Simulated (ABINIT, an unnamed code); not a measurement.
# CdCl2 (P-4m2): Bethe-Salpeter spectra with ABINIT, part 2 of 3

How far does the k mesh set the exciton binding of CdCl2 (P-4m2)?

ABINIT 10.8.3 and the unnamed code; LDA and many-body steps on it, plane waves. Known limits of the many-body steps: not at the basis limit; d shell near the gap, gap tends to lie low; no spin-orbit coupling; coarse k mesh; bindings not settled in the k mesh.

So far. Step 5 (Excitons): The lowest state lies at 4.087 eV, 1.111 eV under the direct gap. Step 6 (Triplet (no exchange term)): The lowest triplet lies at 3.976 eV; without spin-orbit coupling triplets are dark, so no spectrum is read.

**7. Beyond Tamm-Dancoff**

Level of this step: Bethe-Salpeter equation on LDA with a scissors shift, plane waves, norm-conserving pseudopotentials (ABINIT).

run.abi

```
acell 3*1.0 Angstrom
rprim 
  4.077075690000 0.000000000000 0.000000000000
  0.000000000000 4.077075690000 0.000000000000
  0.000000000000 0.000000000000 5.346555530000
ntypat 2
znucl 48 17
natom 3
typat 1 2 2
xred 
  0.500000000000 0.500000000000 0.500000000000
  0.000000000000 0.500000000000 0.231148640000
  0.500000000000 0.000000000000 0.768851360000
pp_dirpath "pseudos"
pseudos "Cd.upf, Cl.upf"
ecut 47
ngkpt 2 2 2
nshiftk 1
shiftk 0 0 0
kptopt 1
chksymbreak 0
istwfk *1
occopt 1
irdwfk 1
optdriver 99
bs_calctype 1
mbpt_sciss 2.488 eV
bs_loband 12
nband 19
bs_exchange_term 1
bs_coulomb_term 11
bs_coupling 1
bs_algorithm 1
bs_freq_mesh 0 9 0.05 eV
zcut 0.15 eV
ecuteps 3.6
ecutwfn 23.5
inclvkb 2
irdscr 1
indata_prefix "in"
outdata_prefix "out"
tmpdata_prefix "tmp"
```

On the command line:

```console
> OMP_NUM_THREADS=1 mpirun -n 4 abinit run.abi > log
```

Numbers of over 12 decimals in the logs are rounded to 6 here.

Log:

```text
.Version 10.8.3 of ABINIT. v10.8.2 released Aug 2026.

 Symmetries : space group P-4 m 2 (#115); Bravais tP (primitive tetrag.)
[... echo of the input left out ...]
== DATASET  1 ==================================================================
-   mpi_nproc: 4, omp_nthreads: 1 (-1 if OMP is not activated)

--- !DatasetInfo
iteration_state: {dtset: 1, }
dimensions: {natom: 3, nkpt: 6, mband: 19, nsppol: 1, nspinor: 1, nspden: 1, mpw: 3294, }
cutoff_energies: {ecut:  23.5, pawecutdg:  -1.0, }
electrons: {nelect:   3.40000000E+01, charge:   0.00000000E+00, occopt:   1.00000000E+00, tsmear:   1.00000000E-02, }

 Exciton: Calculation of dielectric properties by solving the Bethe-Salpeter equation
 in frequency domain and reciprocal space on a transitions basis set.
 Based on a program developed by L. Reining, V. Olevano, F. Sottile,
 S. Albrecht, and G. Onida. Incorporated in ABINIT by M. Giantomassi.

.Using double precision arithmetic ; gwpc =  8

[... cell and pseudopotentials left out ...]
--------------------------------------------------------------------------------

 ==== K-mesh for the wavefunctions ====
 Number of points in the irreducible wedge :     6
[... list of points left out ...]
 Together with  8 symmetry operations and time-reversal symmetry
 yields     8 points in the full Brillouin Zone.

 ==== Q-mesh for the screening function ====
 Number of points in the irreducible wedge :     6
[... list of points left out ...]
 Together with  8 symmetry operations and time-reversal symmetry
 yields     8 points in the full Brillouin Zone.

 vcoul_init : cutoff-mode = AUXILIARY_FUNCTION
 q-points for optical limit:   1
     1)      0.000010    0.000020    0.000030
 setmesh: FFT mesh size selected  =    24x   24x   32
[...]
q = (  1.226218  0.000000  0.000000) [r.l.u.]
 q = (  0.000000  1.226218  0.000000) [r.l.u.]
 q = (  0.000000  0.000000  1.608026) [r.l.u.]
 q = (  1.226218  0.000000  0.000000) [r.l.u.]
 q = (  0.000000  1.226218  0.000000) [r.l.u.]
 q = (  0.000000  0.000000  1.608026) [r.l.u.]
 Number of electrons calculated from density =   33.9803; Expected =   34.0000
 average of density, n =  0.056658
 r_s =    1.6152
 omega_plasma =   22.9607 [eV]

. Writing resonant excitonic Hamiltonian on file out_BSR; file size=   0.00 [Gb].
. Writing coupling excitonic Hamiltonian on file out_BSC; file size=   0.00 [Gb].
. Direct diagonalization of the full excitonic Hamiltonian, Matrix size= 192
. Using LAPACK sequential version to solve FHv = ev with H positive definite.
 First excitonic eigenvalue:    4.09 [eV].
 Last  excitonic eigenvalue:   12.50 [eV].

 GW  direct gap       5.20  0.00 [eV]
 EXC direct gap       4.09  0.00 [eV]
 EXC binding energy   1.11  0.00 [eV]

 Excitonic eigenvalues up to the GW energy gap [eV]
 97 (  4.09  0.00)
 98 (  4.14  0.00)
 99 (  4.39  0.00)

 Macroscopic dielectric function:
 omega [eV] <KS_RPA_nlf>  <GW_RPA_nlf>  <BSE>
   0.0000   3.4045   0.0000   2.5053   0.0000   2.8265   0.0000
   0.0500   3.4050   0.0027   2.5054   0.0005   2.8267   0.0011
   0.1000   3.4063   0.0054   2.5057   0.0010   2.8273   0.0021
[...]
0.4000   3.4333   0.0222   2.5107   0.0041   2.8379   0.0086
   0.4500   3.4411   0.0252   2.5122   0.0046   2.8410   0.0098

 Writing KS-RPA macroscopic dielectric function without local fields to file: out_RPA_NLF_MDF
 Writing GW-RPA macroscopic dielectric function without local fields to file: out_GW_NLF_MDF
 Writing EXC Macroscopic dielectric function to file: out_EXC_MDF

== END DATASET(S) ==============================================================
================================================================================

 -outvars: echo values of variables after computation  --------
           etotal      0.0000000000E+00
            nband          19
             nkpt           6
          spgroup         115
 [... the other variables as echoed above ...]

 Calculation completed.
```

Numbers from this step:

| Property | Result |
| --- | --- |
| direct gap of the transition levels | 5.198 eV |
| transitions in the window | 96 |
| lowest state | 4.09 eV |
| binding of the lowest state below the direct gap | 1.108 eV |
| Coulomb term of one mesh cell | 1.156 eV |

The binding is 0.96 times the screened Coulomb term of one mesh cell (1.16 eV), so it is not shown settled.

The lowest state lies at 4.090 eV, 1.108 eV under the direct gap.

The ε₂ has structure finer than the step of the table below, so its rows give means over 0.5 eV, whole bins alone (the curve runs from 0 to 9 eV). Peaks (eV: height): BSE 4.10: 9.19, 5.35: 4.46, 8.05: 3.52, 8.90: 3.08; no electron-hole interaction 5.25: 8.34, 7.35: 5.04, 8.15: 3.25; Kohn-Sham, no shift 2.75: 8.42, 4.85: 4.98, 5.65: 3.26, 6.65: 3.84, 7.35: 4.62.

Mean over the three Cartesian directions of q; broadening 0.15 eV; transition window only. Limits: finite bands, cutoff and mesh; d shell near the gap, gap tends to lie low; no spin-orbit coupling; coarse k mesh; exciton not shown settled in the k mesh. Table of ε₂ by photon energy; means over each step:

```csv
photon energy (eV),BSE,no electron-hole interaction,"Kohn-Sham, no shift"
0.5,0.0110,0.00515,0.0287
1.0,0.0236,0.0108,0.0690
1.5,0.0405,0.0174,0.151
2.0,0.0667,0.0259,0.432
2.5,0.115,0.0379,3.63
3.0,0.232,0.0568,3.52
3.5,0.724,0.0912,0.674
4.0,5.65,0.170,1.64
4.5,3.63,0.460,2.98
5.0,1.58,3.82,3.41
5.5,3.22,3.35,2.37
6.0,2.93,0.678,1.63
6.5,1.59,1.69,2.72
7.0,0.742,3.01,3.63
7.5,1.22,3.38,3.31
8.0,2.47,2.39,1.63
8.5,1.78,1.61,1.04
```

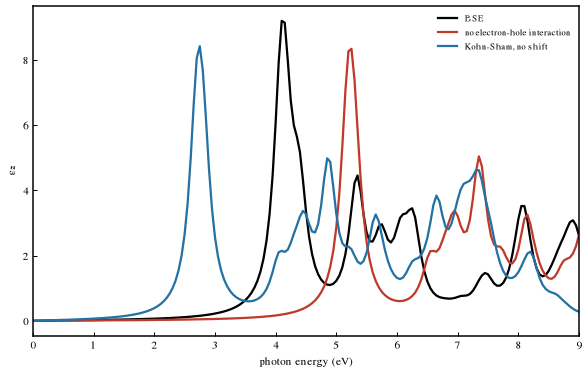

ε₂, plotted against photon energy.

**8. Dielectric constant by perturbation theory**

This step: unnamed code; DFT, LDA, linear response to an electric field, plane waves, PAW.

The response to a uniform field gives ε∞, a yardstick for the screening that GW builds on its mesh.

input.yaml

```yaml
crystal:
  lattice:
    - [4.07707569, 0.0, 0.0]
    - [0.0, 4.07707569, 0.0]
    - [0.0, 0.0, 5.34655553]
  atoms:
    - { symbol: Cd, position: [0.5, 0.5, 0.5] }
    - { symbol: Cl, position: [0.0, 0.5, 0.23114864] }
    - { symbol: Cl, position: [0.5, 0.0, 0.76885136] }
kpoints:
  mp_grid: { grid: [6, 6, 4] }
hamiltonian:
  xc: lda
scf:
  occupations: { method: fixed }
dielectric: {}
```

On the command line:

```console
> dft run input.yaml --threads 4 --pin off --max-ram 7372MiB --backend cpu --events-out ev --progress --plain --runs-dir out
```

Log:

```text
Engine: dft, aarch64-unknown-linux-gnu
Pseudopotentials: kind: paw
Pseudopotential: Cd, paw, valence charge 20, recommended cutoff 420 eV (normal), Cd.paw
Pseudopotential: Cl, paw, valence charge 7, recommended cutoff 420 eV (normal), Cl.paw
Functional definition: SPW92
  exchange = slater_x
  correlation = pw_c
Crystal: 3 atoms, lattice volume = 88.873 Å³
[...]
site 1:
        -1.79295   -0.00000   -0.00000
        -0.00000   -0.54316    0.00000
        -0.00000   -0.00000   -0.83517
    site 2:
        -0.54316   -0.00000    0.00000
        -0.00000   -1.79295    0.00000
         0.00000    0.00000   -0.83517
  Z* charge neutrality: 5.451e-3 e pre-enforcement
  solved inside a basis spanned on kpoints, on 6×6×4 k-points, its susceptibility summed on 10×10×8: ε∞ is read to err by 8.5e-3, Z* by 2.3e-2 e (field_mesh: kpoints solves on kpoints); Z* is corrected for what the basis lacks
[key lines of the parts left out:]
SCF converged after 9 iterations
Free energy (F): -10208.809954 eV
Fermi energy:    1.834917 eV
```

The job ended after 18 s (4 threads; peak memory 0.7 GiB; 66 s of CPU time).

The field response gives a mean ε∞ of 3.22, which the model screening below takes as its input.

**9. Model screening**

This step: ABINIT 10.8.3; Bethe-Salpeter equation on LDA with a scissors shift, plane waves, norm-conserving pseudopotentials.

Edit run.abi of step 7 so:

```diff
@@ -28,8 +28,8 @@
 bs_loband 12
-nband 19
+nband 20
 bs_exchange_term 1
-bs_coulomb_term 11
-bs_coupling 1
-bs_algorithm 1
-bs_freq_mesh 0 9 0.05 eV
+bs_coulomb_term 21
+bs_coupling 0
+bs_algorithm 2
+bs_freq_mesh 0 11 0.1 eV
 zcut 0.15 eV
@@ -38,3 +38,6 @@
 inclvkb 2
-irdscr 1
+mdf_epsinf 3.21
+irdden 1
+bs_haydock_niter 300
+bs_haydock_tol -0.02 0
 indata_prefix "in"
```

On the command line:

```console
> OMP_NUM_THREADS=1 mpirun -n 4 abinit run.abi > log
```

Log:

```text
.Version 10.8.3 of ABINIT. v10.8.2 released Aug 2026.

 Symmetries : space group P-4 m 2 (#115); Bravais tP (primitive tetrag.)
[... echo of the input left out ...]
== DATASET  1 ==================================================================
-   mpi_nproc: 4, omp_nthreads: 1 (-1 if OMP is not activated)

--- !DatasetInfo
iteration_state: {dtset: 1, }
dimensions: {natom: 3, nkpt: 6, mband: 20, nsppol: 1, nspinor: 1, nspden: 1, mpw: 3294, }
cutoff_energies: {ecut:  23.5, pawecutdg:  -1.0, }
[...]
0.1000   3.7218   0.0055   2.7493   0.0011   3.2172   0.0025
   0.2000   3.7273   0.0111   2.7504   0.0022   3.2197   0.0049
[...]
0.8000   3.8442   0.0506   2.7722   0.0089   3.2701   0.0209
   0.9000   3.8803   0.0593   2.7785   0.0101   3.2850   0.0239

== END DATASET(S) ==============================================================
================================================================================

 -outvars: echo values of variables after computation  --------
           etotal      0.0000000000E+00
            nband          20
             nkpt           6
          spgroup         115
 [... the other variables as echoed above ...]

 Calculation completed.
```

This step gave:

- direct gap of the transition levels: 5.198 eV
- transitions in the window: 144
- Coulomb term of one mesh cell: 1.426 eV

The ε₂ has structure finer than the step of the table below, so its rows give means over 0.5 eV, whole bins alone (the curve runs from 0 to 10.9 eV). Peaks (eV: height): BSE 4.00: 8.80, 6.00: 5.06, 7.90: 4.79, 8.60: 4.46, 9.90: 2.84; no electron-hole interaction 5.20: 8.27, 7.40: 4.75, 8.10: 3.16, 9.80: 5.64; Kohn-Sham, no shift 2.70: 8.06, 4.90: 4.89, 5.70: 3.09, 7.30: 5.64, 8.60: 3.28.

Mean over the three Cartesian directions of q; broadening 0.15 eV; transition window only. Limits: finite bands, cutoff and mesh; d shell near the gap, gap tends to lie low; no spin-orbit coupling; coarse k mesh; exciton not shown settled in the k mesh. The ε₂ by photon energy; means over each step:

```csv
photon energy (eV),BSE,no electron-hole interaction,"Kohn-Sham, no shift"
0.5,0.0126,0.00545,0.0295
1.0,0.0274,0.0114,0.0707
1.5,0.0473,0.0183,0.154
2.0,0.0791,0.0272,0.445
2.5,0.141,0.0397,3.61
3.0,0.312,0.0591,3.53
3.5,1.39,0.0942,0.697
4.0,6.55,0.175,1.66
4.5,1.88,0.475,3.02
5.0,2.03,3.78,3.37
5.5,3.35,3.38,2.38
6.0,3.87,0.702,1.75
6.5,1.02,1.71,2.96
7.0,1.08,3.06,4.27
7.5,1.80,3.33,4.08
8.0,3.21,2.40,2.32
8.5,3.47,1.74,2.70
9.0,2.25,3.00,2.14
9.5,1.70,4.32,1.54
10.0,2.00,4.01,0.821
10.5,1.64,2.33,0.305
```

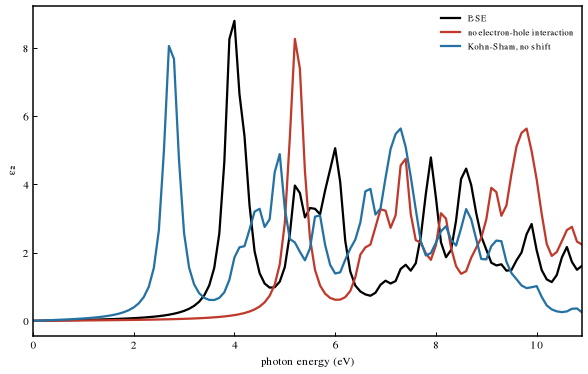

ε₂, plotted against photon energy.

**10. Empty states on the mesh, 4×4×2 mesh, 32 bands**

This step: DFT, LDA, plane waves, norm-conserving pseudopotentials.

run.abi

```
acell 3*1.0 Angstrom
rprim 
  4.077075690000 0.000000000000 0.000000000000
  0.000000000000 4.077075690000 0.000000000000
  0.000000000000 0.000000000000 5.346555530000
ntypat 2
znucl 48 17
natom 3
typat 1 2 2
xred 
  0.500000000000 0.500000000000 0.500000000000
  0.000000000000 0.500000000000 0.231148640000
  0.500000000000 0.000000000000 0.768851360000
pp_dirpath "pseudos"
pseudos "Cd.upf, Cl.upf"
ecut 47
ngkpt 4 4 2
nshiftk 1
shiftk 0.11 0.21 0.31
kptopt 3
chksymbreak 0
iscf -2
irdden 1
istwfk *1
nband 32
nbdbuf 4
tolwfr 1e-09
nstep 60
prtvol 0
indata_prefix "in"
outdata_prefix "out"
tmpdata_prefix "tmp"
```

Log:

```text
.Version 10.8.3 of ABINIT. v10.8.2 released Aug 2026.

 Symmetries : space group P-4 m 2 (#115); Bravais tP (primitive tetrag.)
[... echo of the input left out ...]
== DATASET  1 ==================================================================
-   mpi_nproc: 4, omp_nthreads: 1 (-1 if OMP is not activated)

--- !DatasetInfo
iteration_state: {dtset: 1, }
dimensions: {natom: 3, nkpt: 32, mband: 32, nsppol: 1, nspinor: 1, nspden: 1, mpw: 9249, }
cutoff_energies: {ecut:  47.0, pawecutdg:  -1.0, }
[...]
-0.00138    0.11361    0.21520    0.29720    0.34269    0.34510    0.38891    0.41779
   0.49245    0.50062    0.50609    0.51581    0.55845    0.58252    0.59877    0.60475
 prteigrs : prtvol=0 or 1, do not print more k-points.

== END DATASET(S) ==============================================================
================================================================================

 -outvars: echo values of variables after computation  --------
            nband          32
             nkpt          32
          spgroup         115
 [... the other variables as echoed above ...]

 Calculation completed.
```

Numbers from this step:

| Item | Value |
| --- | --- |
| gap | 3.129 eV |
| k of the valence top | 0.0275, 0.0525, 0.155 |
| k of the conduction bottom | 0.0275, 0.0525, 0.155 |
| least direct gap | 3.129 eV |
| k points computed | 32 |
| lowest point of the top converged band, above the valence top | 13.71 eV |

On this mesh the gap is 3.129 eV.

**11. Denser, shifted k mesh (4×4×2)**

This step: Bethe-Salpeter equation on LDA with a scissors shift, plane waves, norm-conserving pseudopotentials.

Edit run.abi of step 10 so:

```diff
@@ -21,10 +21,23 @@
 chksymbreak 0
-iscf -2
+istwfk *1
+occopt 1
+irdwfk 1
+optdriver 99
+bs_calctype 1
+mbpt_sciss 2.488 eV
+bs_loband 12
+nband 20
+bs_exchange_term 1
+bs_coulomb_term 21
+bs_coupling 0
+bs_algorithm 2
+bs_freq_mesh 0 12 0.1 eV
+zcut 0.15 eV
+ecuteps 3
+ecutwfn 23.5
+inclvkb 2
+mdf_epsinf 3.21
 irdden 1
-istwfk *1
-nband 32
-nbdbuf 4
-tolwfr 1e-09
-nstep 60
-prtvol 0
+bs_haydock_niter 300
+bs_haydock_tol -0.02 0
 indata_prefix "in"
```

Log:

```text
.Version 10.8.3 of ABINIT. v10.8.2 released Aug 2026.

 Symmetries : space group P-4 m 2 (#115); Bravais tP (primitive tetrag.)
[... echo of the input left out ...]
== DATASET  1 ==================================================================
-   mpi_nproc: 4, omp_nthreads: 1 (-1 if OMP is not activated)

--- !DatasetInfo
iteration_state: {dtset: 1, }
dimensions: {natom: 3, nkpt: 32, mband: 20, nsppol: 1, nspinor: 1, nspden: 1, mpw: 3279, }
cutoff_energies: {ecut:  23.5, pawecutdg:  -1.0, }
[...]
0.1000   2.6459   0.0017   2.1588   0.0005   2.3690   0.0009
   0.2000   2.6476   0.0033   2.1593   0.0010   2.3699   0.0018
[...]
0.8000   2.6817   0.0141   2.1693   0.0040   2.3883   0.0075
   0.9000   2.6917   0.0162   2.1722   0.0046   2.3936   0.0085

== END DATASET(S) ==============================================================
================================================================================

 -outvars: echo values of variables after computation  --------
           etotal      0.0000000000E+00
            nband          20
             nkpt          32
          spgroup         115
 [... the other variables as echoed above ...]

 Calculation completed.
```

This step gave:

| Quantity | Value |
| --- | --- |
| direct gap of the transition levels | 5.617 eV |
| transitions in the window | 576 |
| Coulomb term of one mesh cell | 0.8984 eV |

The ε₂ has structure finer than the step of the table below, so its rows give means over 0.5 eV, whole bins alone (the curve runs from 0 to 11.9 eV). Peaks (eV: height): BSE 4.70: 2.50, 5.90: 3.87, 9.10: 3.74, 11.40: 2.71; no electron-hole interaction 7.60: 3.53, 10.40: 4.89; Kohn-Sham, no shift 5.10: 3.49, 8.00: 4.92.

Mean over the three Cartesian directions of q; broadening 0.15 eV; transition window only. Limits: finite bands, cutoff and mesh; d shell near the gap, gap tends to lie low; no spin-orbit coupling; coarse k mesh; exciton not shown settled in the k mesh. The ε₂ by photon energy; means over each step:

```csv
photon energy (eV),BSE,no electron-hole interaction,"Kohn-Sham, no shift"
0.5,0.00459,0.00250,0.00855
1.0,0.00960,0.00514,0.0185
1.5,0.0156,0.00805,0.0322
2.0,0.0233,0.0115,0.0559
2.5,0.0344,0.0157,0.121
3.0,0.0526,0.0212,0.589
3.5,0.0887,0.0290,0.781
4.0,0.196,0.0411,1.47
4.5,1.14,0.0638,2.14
5.0,1.79,0.130,2.88
5.5,2.30,0.609,2.33
6.0,3.13,0.793,1.77
6.5,2.24,1.50,1.69
7.0,1.29,2.15,2.12
7.5,1.21,2.90,3.32
8.0,1.21,2.30,4.51
8.5,2.24,1.77,3.49
9.0,3.22,1.69,2.13
9.5,2.90,2.14,1.12
10.0,2.24,3.37,0.536
10.5,1.80,4.50,0.413
11.0,1.81,3.46,0.240
11.5,2.01,2.10,0.0930
```

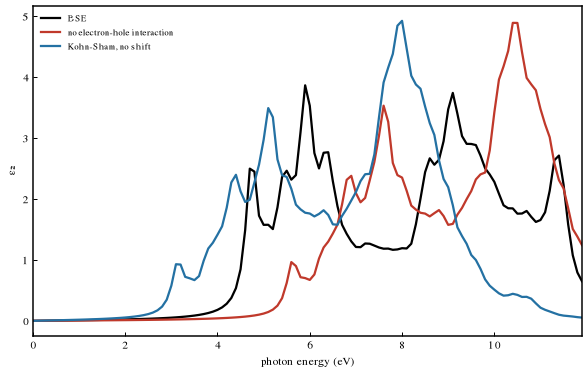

ε₂ against photon energy.

**12. Empty states on the mesh, 4×4×4 mesh, 32 bands**

This step: DFT, LDA, plane waves, norm-conserving pseudopotentials.

run.abi

```
acell 3*1.0 Angstrom
rprim 
  4.077075690000 0.000000000000 0.000000000000
  0.000000000000 4.077075690000 0.000000000000
  0.000000000000 0.000000000000 5.346555530000
ntypat 2
znucl 48 17
natom 3
typat 1 2 2
xred 
  0.500000000000 0.500000000000 0.500000000000
  0.000000000000 0.500000000000 0.231148640000
  0.500000000000 0.000000000000 0.768851360000
pp_dirpath "pseudos"
pseudos "Cd.upf, Cl.upf"
ecut 47
ngkpt 4 4 4
nshiftk 1
shiftk 0.11 0.21 0.31
kptopt 3
chksymbreak 0
iscf -2
irdden 1
istwfk *1
nband 32
nbdbuf 4
tolwfr 1e-09
nstep 60
prtvol 0
indata_prefix "in"
outdata_prefix "out"
tmpdata_prefix "tmp"
```

Log:

```text
.Version 10.8.3 of ABINIT. v10.8.2 released Aug 2026.

 Symmetries : space group P-4 m 2 (#115); Bravais tP (primitive tetrag.)
[... echo of the input left out ...]
== DATASET  1 ==================================================================
-   mpi_nproc: 4, omp_nthreads: 1 (-1 if OMP is not activated)

--- !DatasetInfo
iteration_state: {dtset: 1, }
dimensions: {natom: 3, nkpt: 64, mband: 32, nsppol: 1, nspinor: 1, nspden: 1, mpw: 9260, }
cutoff_energies: {ecut:  47.0, pawecutdg:  -1.0, }
[...]
-0.00040    0.10609    0.21419    0.29414    0.34302    0.34436    0.39774    0.42168
   0.49286    0.50829    0.51754    0.52619    0.56221    0.57294    0.59001    0.59173
 prteigrs : prtvol=0 or 1, do not print more k-points.

== END DATASET(S) ==============================================================
================================================================================

 -outvars: echo values of variables after computation  --------
            nband          32
             nkpt          64
          spgroup         115
 [... the other variables as echoed above ...]

 Calculation completed.
```

Numbers from this step:

| Property | Result |
| --- | --- |
| gap | 2.898 eV |
| k of the valence top | 0.0275, 0.0525, 0.0775 |
| k of the conduction bottom | 0.0275, 0.0525, 0.0775 |
| least direct gap | 2.898 eV |
| k points computed | 64 |
| lowest point of the top converged band, above the valence top | 13.67 eV |

On this mesh the gap is 2.898 eV.

(Part 2 of 3 ends here.)

[Paths, hosts, dates, memory and timing lines, banners, echoed tables and standing remarks are left out of the program output.]

[Logs are printed without paths, hosts, clocks, repeated set-up lines and the standing remarks that a program may print on its own settings, such as how far it seeks lower states.]

[Runs of the session that timed out or met a known fault of the program may be left out.]

[Hosts, paths, dates, database ids (printed as entryN), source tags and the programs' standing remarks are cut or masked in the printed files.]

[G0W0 gaps are taken among the corrected bands and points alone; a level outside them can change the order at an edge.]

[Where the unnamed code stands beside ABINIT at settings called matched, ABINIT's density can come from a denser mesh and the files from another edition; pairs whose starting gaps differed by over 0.03 eV were left out, so agreement reads better than it is.]
